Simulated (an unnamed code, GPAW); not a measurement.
# Optical response of a layer of ScF (model structure), part 2 of 2

Wanted: the polarisability per area and the absorbance of a ScF (model structure) sheet. The cell was made here by substitution or stacking, whether or not such a phase is known. The cell is first relaxed with the unnamed code.

GPAW 26.7.0; DFT, PBE, plane-wave PAW (GPAW data sets), scalar-relativistic, RPA, optical limit.

So far: The structure; Relaxation.

## Step 3: Ground state

The self-consistent density comes first; it also tells whether there is a gap, which decides the occupations and the need for a Drude term.

This step: DFT, PBE, plane-wave PAW (GPAW data sets), scalar-relativistic, ground state (GPAW 26.7.0).

The cell differs from the one that the last finished run ended in (c 33.675 → 21.801 Å).

gs.py reads:

```python
from ase import Atoms
from ase.dft.bandgap import bandgap
from gpaw import GPAW, PW, FermiDirac

atoms = Atoms(['Sc', 'Sc', 'F', 'F'],
              cell=[[3.304350399997, -0.000000003217, 0.000000000000],
                    [1.652175202784, 2.861651387794, 0.000000000000],
                    [0.000000000000, 0.000000000000, 21.801412000000]],
              scaled_positions=[[0.666666666667, 0.666666666667, 0.441531700400],
                                [0.333333333333, 0.333333333333, 0.558468299600],
                                [0.000000000000, 1.000000000000, 0.391469917700],
                                [1.000000000000, 0.000000000000, 0.608530082300]],
              pbc=[True, True, False])
atoms.calc = GPAW(mode=PW(400), xc='PBE', kpts={'size': (8, 8, 1), 'gamma': True},
                  occupations=FermiDirac(0.05), maxiter=150, txt='gs.txt')
print('energy (eV)', atoms.get_potential_energy())
print('Fermi level (eV)', atoms.calc.get_fermi_level())
print('valence electrons', atoms.calc.get_number_of_electrons())
print('gap (eV)', bandgap(atoms.calc, output=None)[0])
print('direct gap (eV)', bandgap(atoms.calc, direct=True, output=None)[0])
atoms.calc.write('gs.gpw')
```

Command:

```sh
> OMP_NUM_THREADS=1 python gs.py
```

Numbers of over 12 decimals in the logs are rounded to 6 here.

The log of the run:

```text
__  _  _
 | _ |_)|_||  |
 |__||  | ||/\| - 26.7.0

Versions:
  Python: 3.12.14
  ASE:    3.29.0
  Numpy:  2.5.5
  Scipy:  1.18.1
  Libxc:  7.0.0

Input parameters:
  mode=PW(ecut=400.0),
  kpts=MonkhorstPack(size=(8, 8, 1), gamma=True),
  maxiter=150,
  occupations=Occupations(name='fermi-dirac', width=0.05, fixmagmom=False),
  xc=XC(name='PBE')

Diagonalizing LCAO Hamiltonian
Converting LCAO to pw mode

           F
        Sc

            Sc
         F

Atoms  # Å, Bohr magnetons
|   | symbol |        x |         y |         z |    initial magnetic moments |
| 0 |     Sc | 3.304350 |  1.907768 |  9.626015 | ( 0.0000,  0.0000,  0.0000) |
| 1 |     Sc | 1.652175 |  0.953884 | 12.175397 | ( 0.0000,  0.0000,  0.0000) |
| 2 |      F | 1.652175 |  2.861651 |  8.534597 | ( 0.0000,  0.0000,  0.0000) |
| 3 |      F | 3.304350 | -0.000000 | 13.266815 | ( 0.0000,  0.0000,  0.0000) |

Unit cell  # Å
| periodic |        x |         y |         z |   lengths |    angles |
|      yes | 3.304350 | -0.000000 |  0.000000 |  3.304350 | 90.000000 |
|      yes | 1.652175 |  2.861651 |  0.000000 |  3.304350 | 90.000000 |
|       no | 0.000000 |  0.000000 | 21.801412 | 21.801412 | 60.000000 |

Number of symmetries: 12
Symmetry operations  # r_c * U_cc + t_c -> r_c
|    | kind |            matrix            |
|  0 |  C2  |  1, 0, 0,  1,-1, 0,  0, 0,-1 |
|  1 |  E   |  1, 0, 0,  0, 1, 0,  0, 0, 1 |
|  2 |  S6  |  1,-1, 0,  1, 0, 0,  0, 0,-1 |
|  3 |  σ   |  1,-1, 0,  0,-1, 0,  0, 0, 1 |
|  4 |  σ   |  0, 1, 0,  1, 0, 0,  0, 0, 1 |
|  5 |  S6  |  0, 1, 0, -1, 1, 0,  0, 0,-1 |
|  6 |  C3  |  0,-1, 0,  1,-1, 0,  0, 0, 1 |
|  7 |  C2  |  0,-1, 0, -1, 0, 0,  0, 0,-1 |
|  8 |  C2  | -1, 1, 0,  0, 1, 0,  0, 0,-1 |
|  9 |  C3  | -1, 1, 0, -1, 0, 0,  0, 0, 1 |
| 10 |  i   | -1, 0, 0,  0,-1, 0,  0, 0,-1 |
| 11 |  σ   | -1, 0, 0, -1, 1, 0,  0, 0, 1 |

BZ-sampling:
  Number of BZ points: 64
  Number of IBZ points: 10

  Monkhorst-Pack size: [8, 8, 1]
  Monkhorst-Pack shift: [0.0625, 0.0625, 0.0]

K-points  # in reciprocal-cell coordinates
|   |                                coordinates |     weight |
| 0 | (  0.00000000,   0.00000000,   0.00000000) | 0.01562500 |
| 1 | (  0.12500000,   0.12500000,   0.00000000) | 0.09375000 |
| 2 | (  0.25000000,   0.12500000,   0.00000000) | 0.09375000 |
| 3 | (  0.25000000,   0.25000000,   0.00000000) | 0.09375000 |
| 4 | (  0.37500000,  -0.25000000,   0.00000000) | 0.09375000 |
| 5 | (  0.37500000,   0.25000000,   0.00000000) | 0.18750000 |
| 6 | (  0.37500000,   0.37500000,   0.00000000) | 0.09375000 |
| 7 | (  0.50000000,   0.25000000,   0.00000000) | 0.09375000 |
| 8 | (  0.50000000,   0.37500000,   0.00000000) | 0.18750000 |
| 9 | (  0.50000000,   0.50000000,   0.00000000) | 0.04687500 |

Plane wave coefficients: 3815
Cutoff: 400.0 eV

Spin-components: 1 (collinear spins)
Bands:           26
Projectors:      22
Spin-degeneracy: 2
Datatype:        complex128

Parallelization:
  kpt:    1
  domain: 1
  band:   1

Density:
  Valence electrons: 36.0
  Components: 1
  Grid points: [ 16  16 105]
  Charge: 0.0  # |e|

Potential:
  Grid points: [ 16  16 105]

species:
  Sc:
    name:    Scandium
    id:
    Z:       21.0
    valence: 11
    core:    10
    charge:  0.0  # [|e|]
    compensation charges:
      type: gauss
      rc: 0.39  # [Å]
      lmax: 2
    cutoffs:
      filter: 2.14  # [Å]
      core: 1.08  # [Å]
    projectors
    | kind |    occ | energy [eV] | rcut [Å] |
    |   3s |  2.000 |     -55.031 |    1.228 |
    |   4s |  2.000 |      -4.183 |    1.228 |
    |   3p |  6.000 |     -33.625 |    1.281 |
    |   4p |  0.000 |      -1.467 |    1.281 |
    |   3d |  1.000 |      -3.233 |    1.196 |
    |    d |        |      23.979 |    1.196 |

    Using partial waves for Sc as LCAO basis

  F:
    name:    Fluorine
    id:
    Z:       9.0
    valence: 7
    core:    2
    charge:  0.0  # [|e|]
    compensation charges:
      type: gauss
      rc: 0.20  # [Å]
      lmax: 2
    cutoffs:
      filter: 1.14  # [Å]
      core: 0.74  # [Å]
    projectors
    | kind |    occ | energy [eV] | rcut [Å] |
    |   2s |  2.000 |     -29.898 |    0.635 |
    |   2p |  5.000 |     -11.110 |    0.635 |
    |    s |        |      -2.687 |    0.635 |
    |    p |        |      16.102 |    0.635 |
    |    d |        |       0.000 |    0.635 |

    Using partial waves for F as LCAO basis

Reference energy: -47005.927811  # eV

eigensolver:
  PPCG
  Converge bands: occupied
  niter=2

density mixing:
  MSR1-Mixer
  Pratt-step length: 0.05
  Maximum mixing coefficient: 0.75
  Old densities: 10
  SVD Regularization: 0.005
  Good broyden scale: 1.0
  Trust region scale: 1.0
  Backstep threshold: 4.0
  History deletion threshold: 6.0
  Fourier metric: weight=20.0, sigma=0.015

occupation numbers:
  Fermi-Dirac:
    width: 0.0500  # eV

poisson solver:
  ecut: 3200.0  # eV

xc functional:
  name: PBE with 2 nearest neighbor stencil

convergence criteria:
- Maximum [total energy] change in last 3 cyles: 0.0005 eV / valence electron
- Maximum integral of absolute [dens]ity change: 0.0001 electrons / valence electron
- Maximum integral of absolute [eigenst]ate change: 4e-08 eV^2 / valence electron
maximum number of iterations: 150

SCF iterations
|iter     |      energy | eigst |  dens |
|iter:   1||  -21.602099 | +0.48 |       |
|iter:   2||  -21.379710 | -0.92 | -1.13 |
|iter:   3||  -20.530691 | -0.33 | -1.17 |
|iter:   4||  -20.537928 | -1.15 | -1.63 |
|iter:   5||  -20.537018c| -1.80 | -1.89 |
|iter:   6||  -20.538613c| -2.45 | -2.24 |
|iter:   7||  -20.539152c| -3.34 | -2.90 |
|iter:   8||  -20.539061c| -4.35 | -3.34 |
|iter:   9||  -20.539061c| -5.30 | -3.91 |
|iter:  10||  -20.539067c| -6.48 | -4.57c|
|iter:  11||  -20.539069c| -6.96 | -5.18c|
|iter:  12||  -20.539068c| -7.65c| -5.41c|

Converged in 12 steps
Energy contributions relative to reference atoms: (reference = -47005.927811)

Energy contributions:
  Kinetic:           1.040614
  Coulomb:          -0.916884
  Zero:              0.709033
  External:          0.000000
  Xc:              -21.344531
  Entropy:          -0.054602
  Spinorbit:         0.000000
  ----------------------------
  Free energy:     -20.566369
  Extrapolated:    -20.539068

dipole moment: (-19.880409, 0.000001, 0.000007)  # |e|*Ang

Fermi level: -0.425
Eigenvalues  # (at kpt = [0.000, 0.000, 0.000])
| band index |      eig [eV] | occ [0-2] |
|          0 |       -50.368 |     2.000 |
|        ... |               |           |
|         10 |        -7.969 |     2.000 |
|         11 |        -7.872 |     2.000 |
|         12 |        -7.701 |     2.000 |
|         13 |        -7.699 |     2.000 |
|         14 |        -7.679 |     2.000 |
|         15 |        -7.678 |     2.000 |
|         16 |        -3.114 |     2.000 |
|         17 |        -0.460 |     1.341 |
|         18 |         1.149 |     0.000 |
|         19 |         1.149 |     0.000 |
|         20 |         1.443 |     0.000 |
|         21 |         1.527 |     0.000 |
|         22 |         1.748 |     0.000 |
|         23 |         1.748 |     0.000 |
|         24 |         2.044 |     0.000 |
|         25 |         2.044 |     0.000 |

No gap
No difference between direct/indirect transitions
vacuum-level: 2.953  # V

--- standard output ---
energy (eV) -20.539068
Fermi level (eV) -0.424942
valence electrons 36.0
gap (eV) 0.0
direct gap (eV) 0.0
```

Numbers from this step:

| Quantity | Value |
| --- | --- |
| energy | -20.54 eV |
| Fermi energy | -0.4249 eV |
| electrons | 36 |

There are states at the Fermi level within the smearing, so the occupations stay smeared and the carriers get a Drude term.

## Step 4: Bands for the response

The response needs many more empty bands than the density does.

This step: DFT, PBE, plane-wave PAW (GPAW data sets), scalar-relativistic, bands at fixed density (GPAW 26.7.0).

nscf.py reads:

```python
from ase.dft.bandgap import bandgap
from gpaw import GPAW, FermiDirac

calc = GPAW('gs.gpw').fixed_density(kpts={'size': (30, 30, 1), 'gamma': True}, nbands=64, convergence={'bands': 58},
                                    occupations=FermiDirac(0.05), txt='nscf.txt')
print('gap (eV)', bandgap(calc, output=None)[0])
print('direct gap (eV)', bandgap(calc, direct=True, output=None)[0])
print('top band over the Fermi level (eV)', min(calc.get_eigenvalues(kpt=k)[57] for k in range(len(calc.get_ibz_k_points()))) - calc.get_fermi_level())
calc.write('full.gpw', mode='all')
```

Command:

```sh
> OMP_NUM_THREADS=1 python nscf.py
```

The log of the run:

```text
Diagonalizing LCAO Hamiltonian
Converting LCAO to pw mode
convergence criteria:
- Maximum integral of absolute [eigenst]ate change: 4e-08 eV^2 / valence electron
maximum number of iterations: 150

SCF iterations
|iter     |      energy | eigst |  dens |
|iter:   1||             | +3.14 |       |
|iter:   2||             | +2.47 |       |
|iter:   3||             | +1.78 |       |
|iter:   4||             | +0.71 |       |
|iter:   5||             | -0.15 |       |
|iter:   6||             | -0.95 |       |
|iter:   7||             | -1.65 |       |
|iter:   8||             | -2.28 |       |
|iter:   9||             | -2.88 |       |
|iter:  10||             | -3.40 |       |
|iter:  11||             | -3.95 |       |
|iter:  12||             | -4.44 |       |
|iter:  13||             | -4.98 |       |
|iter:  14||             | -5.45 |       |
|iter:  15||             | -6.02 |       |
|iter:  16||             | -6.50 |       |
|iter:  17||             | -7.04 |       |
|iter:  18||             | -7.53c|       |
SCF steps: 18
  __  _  _
 | _ |_)|_||  |
 |__||  | ||/\| - 26.7.0

Versions:
  Python: 3.12.14
  ASE:    3.29.0
  Numpy:  2.5.5
  Scipy:  1.18.1
  Libxc:  7.0.0

Input parameters:
  mode=PW(ecut=400.0),
  convergence={'bands': 58},
  gpts=array([ 16,  16, 105]),
  kpts=MonkhorstPack(size=(30, 30, 1), gamma=True),
  maxiter=150,
  nbands=64,
  occupations=Occupations(name='fermi-dirac', width=0.05, fixmagmom=False),
  parallel={},
  xc=XC(name='PBE')

--- standard output ---
gap (eV) 0.0
direct gap (eV) 0.0
top band over the Fermi level (eV) 16.578489
```

## Step 5: Dielectric function, RPA

Transitions between filled and empty bands, summed over the zone, give the optical response, so mesh, band count and broadening shape it.

The induced potential is part of this response.

This step: DFT, PBE, plane-wave PAW (GPAW data sets), scalar-relativistic, RPA, optical limit (GPAW 26.7.0).

df.py reads:

```python
from gpaw.response.df import DielectricFunction

df = DielectricFunction('full.gpw', frequencies={'type': 'nonlinear', 'domega0': 0.03, 'omega2': 8},
                        ecut=80,
                        eta=0.1,
                        nbands=58,
                        truncation='2D',
                        rate=0.1,
                        txt='df.txt')
for direction in ['x', 'z']:
    df.get_polarizability(xc='RPA', direction=direction, filename=f'df_{direction}.csv')
```

Command:

```sh
> OMP_NUM_THREADS=1 python df.py
```

The log of the run:

```text
Using integrator: PointIntegrator
NonLinearFrequencyDescriptor(from 0.000 to 70.925 eV, 507 points)
Nonperiodic BCs:  [False False  True]
Using integrator: PointIntegrator
NonLinearFrequencyDescriptor(from 0.000 to 70.925 eV, 507 points)
Nonperiodic BCs:  [False False  True]
Using integrator: PointIntegrator

Calculating chi0 body with:
    Ground state adapter containing:
    Number of spins: 1
    Number of kpoints: 900
    Number of irreducible kpoints: 91
    Number of completely occupied states: 16
    Number of partially occupied states: 19

    Linear response parametrization:
    q_c: [0.0, 0.0, 0.0]
    Number of frequency points: 507
    Planewave cutoff: 80.0
    Number of bands: 58
    Number of planewaves: 349
    Broadening (eta): 0.1

Integrating chi0 body.

Symmetries of q_c:
    Direct symmetries (Uq -> q): 12
    Indirect symmetries (TUq -> q): 0
In total 12 allowed symmetries.

91 groups of equivalent kpoints. 89.888889% reduction.

Integral kind: spectral function

Calculating chi0 optical extensions with:
    Ground state adapter containing:
    Number of spins: 1
    Number of kpoints: 900
    Number of irreducible kpoints: 91
    Number of completely occupied states: 16
    Number of partially occupied states: 19

    Linear response parametrization:
    Number of frequency points: 507
    Planewave cutoff: 80.0
    Number of bands: 58
    Number of planewaves: 349
    Broadening (eta): 0.1
Integrating chi0 head and wings.

Symmetries of q_c:
    Direct symmetries (Uq -> q): 12
    Indirect symmetries (TUq -> q): 0
In total 12 allowed symmetries.

91 groups of equivalent kpoints. 89.888889% reduction.

Integral kind: spectral function wings

Calculating drude chi0 with:
    Number of frequency points:507
    Plasma frequency decay rate: 0.1 eV

    Ground state adapter containing:
    Number of spins: 1
    Number of kpoints: 900
    Number of irreducible kpoints: 91
    Number of completely occupied states: 16
    Number of partially occupied states: 19

Symmetries of q_c:
    Direct symmetries (Uq -> q): 12
    Indirect symmetries (TUq -> q): 0
In total 12 allowed symmetries.

91 groups of equivalent kpoints. 89.888889% reduction.

Integral kind: intraband
Plasma frequency:
[[1.13+0.j 0.  +0.j 0.  +0.j]
 [0.  +0.j 1.13+0.j 0.  -0.j]
 [0.  +0.j 0.  -0.j 0.02+0.j]]
```

This step gave:

* strongest absorbance peak: 10.12 eV
* peak absorbance: 9.434 %

Some rows of df_x.csv (energy; Re and Im without local fields; Re and Im with them):

```text
0.000000, 237.628893, 0.000000, 236.772095, 0.000000
0.460735, -9.464425, 6.752837, -9.846885, 6.966704
0.943989, 0.155920, 0.934181, -0.201294, 0.883707
1.451455, 2.703625, 1.107753, 2.302178, 0.888254
1.984998, 3.514450, 3.666925, 3.405111, 2.951018
2.546682, 1.656861, 2.650335, 1.643378, 2.502103
3.138794, 0.790202, 3.531648, 0.959621, 3.081467
3.763875, 0.375758, 1.681712, 0.248307, 1.415155
4.424758, 0.662324, 1.621302, 0.734028, 1.551995
5.124608, -0.647715, 2.223204, -0.468127, 2.336918
5.866977, -0.452391, 1.270171, -0.406011, 1.389338
6.655862, -0.041501, 0.569054, -0.127340, 0.632701
7.495775, 0.185722, 1.116733, 0.145267, 1.106927
8.391833, 0.373774, 0.959345, 0.278710, 0.971580
9.349861, 0.111315, 1.097040, 0.042419, 1.055929
10.376517, -0.596869, 1.506334, -0.542103, 1.469444
11.479449, -0.833324, 0.637515, -0.841375, 0.689571
12.667487, -0.486566, 0.336890, -0.520100, 0.357058
13.950874, -0.237478, 0.250562, -0.278793, 0.256725
```

The absorbance of the free sheet, E ∥ x by photon energy; read off at these points:

```csv
photon energy (eV),"absorbance of the free sheet, E ∥ x (%)"
0.50,1.69
1.00,0.499
1.50,0.908
2.00,3.78
2.50,3.81
3.00,5.29
3.34,6.30
3.50,5.17
4.00,4.10
4.50,4.45
4.84,8.17
5.00,7.31
5.50,5.24
6.00,4.47
6.50,3.01
7.00,2.87
7.50,5.00
8.00,4.38
8.50,5.21
9.00,6.45
9.15,6.66
9.50,6.23
10.00,9.31
10.10,9.43
10.50,8.18
11.00,8.31
11.50,4.73
12.00,3.17
12.50,3.02
13.00,2.37
13.50,2.09
14.00,2.19
14.50,2.45
```

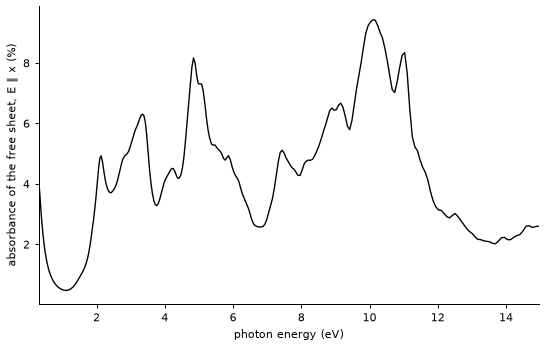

Absorbance of the free sheet, E ∥ x, plotted against photon energy.

The Im polarisability per area has structure finer than the step of the table below, so its rows give means over 1 eV, whole bins alone (the curve runs from 0.305 to 15.0 eV). Peaks (eV: height): E ∥ x 2.1: 3.82, 3.3: 3.18, 4.8: 2.89, 10.1: 1.62; E ∥ z 6.2: 0.178, 14.4: 0.757.

The Im polarisability per area by photon energy; means over each step:

```csv
photon energy (eV),E ∥ x (Å),E ∥ z (Å)
1,1.39,0.00380
2,2.37,0.0125
3,2.89,0.0172
4,1.66,0.0265
5,2.18,0.0506
6,1.20,0.121
7,0.786,0.126
8,0.964,0.105
9,1.15,0.128
10,1.46,0.156
11,1.07,0.193
12,0.472,0.308
13,0.301,0.393
14,0.250,0.520
```

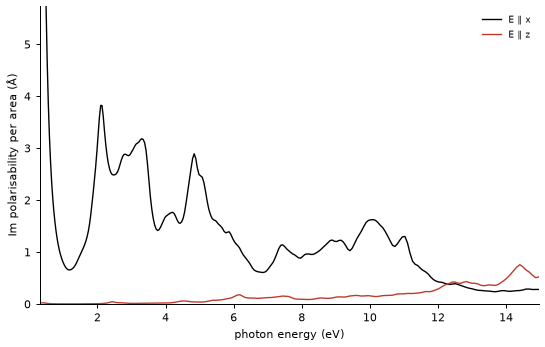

Im polarisability per area, plotted against photon energy.

Re polarisability per area against photon energy:

```csv
photon energy (eV),E ∥ x (Å),E ∥ z (Å)
1,0.201,0.364
2,3.34,0.382
3,1.23,0.375
4,0.620,0.405
5,-0.139,0.419
6,-0.469,0.462
7,0.266,0.404
8,0.219,0.382
9,0.146,0.443
10,-0.0743,0.431
11,-0.732,0.487
12,-0.665,0.578
13,-0.459,0.424
14,-0.273,0.591
```

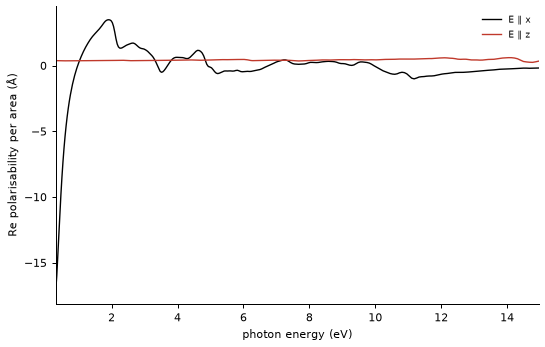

Re polarisability per area against photon energy.

## Step 6: Summary of results

```yaml
strongest_absorbance_peak: 10.1 eV
peak_absorbance: 9.43 %
```

In words: At this level (PBE, RPA) the ScF sheet is metallic or nearly so and absorbs 4.2 % of green light at normal incidence. In the base run the highest peak of the absorbance, the carriers’ rise at the lowest energies apart, is 9.4 % of normally incident light, at 10.12 eV (E ∥ x, up to 15 eV). The carriers' damping of 0.1 eV is typed, not computed; it shapes the response at the lowest energies. The sum runs over mesh points, so small or evenly spaced maxima can still be ripples of the mesh. GPAW gives the polarisability directly, with the Coulomb interaction cut off across the sheet. In this version of GPAW the matrix elements of the optical limit are incomplete, which can lower ε − 1 by up to a tenth where first-row anions or d states rule, and shift it by more in d metals. GPAW's carrier term has the form −ωp²/(ω + i·rate)², which damps like twice the rate and fails at low energy, so the curves leave the lowest energies out.

[Machine, clock and banner lines and Python warnings are left out of the logs.]

[Logs are printed without paths, hosts, clocks, repeated set-up lines and the standing remarks that a program may print on its own settings, such as how far it seeks lower states.]

[Hosts, paths, dates, database ids (printed as entryN), source tags and the programs' standing remarks are cut or masked in the printed files.]
